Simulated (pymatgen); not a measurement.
# X-ray and neutron powder patterns of Bi₂SiO₅

Bi₂SiO₅, orthorhombic, space group Cmc2₁ (No. 36), with a = 15.182 Å, b = 5.481 Å and c = 5.326 Å (computed by DFT). Both patterns were computed from this one structure by kinematic theory, for Co Kα₁ radiation (1.7890 Å) and neutrons of 1.909 Å (nuclear scattering alone). The axis d doesn’t depend on the wavelength, so lines of the same planes stand at the same place.

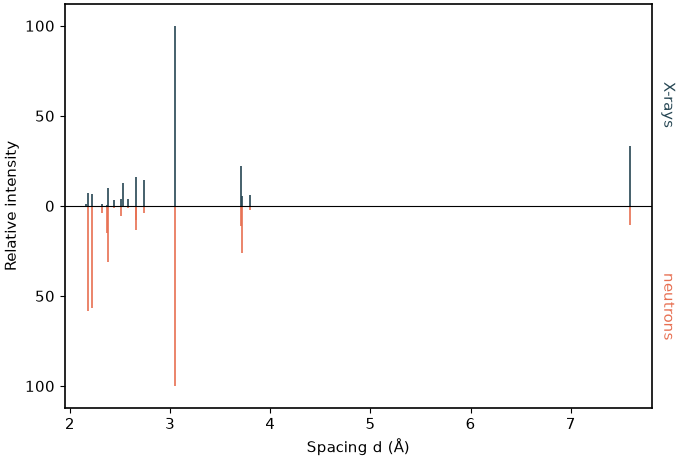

(311), at d = 3.049 Å, is the strongest line with both in the range shown. (402) goes from 7 % with X-rays to 58 % with neutrons. X-rays scatter from electrons, so Bi with 83 of them outweighs O with 8, and the atoms' scattering falls off towards small d. Neutrons scatter from nuclei, without such a fall-off, and with scattering lengths that have nothing to do with the number of electrons: 8.5 fm for Bi, 4.1 fm for Si and 5.8 fm for O. Both patterns are scaled to their strongest line in the range shown; lines under about 1 % are missing. The run says nothing on whether this crystal structure is the stable one.

Measured cost of the runs behind these results (pymatgen, SiBi2O5), all on 1 thread of Arm Neoverse V2, shared host:

| run | wall time |
| --- | --- |
| X-ray powder pattern | 1.2 s |
| neutron powder pattern | 1.2 s |
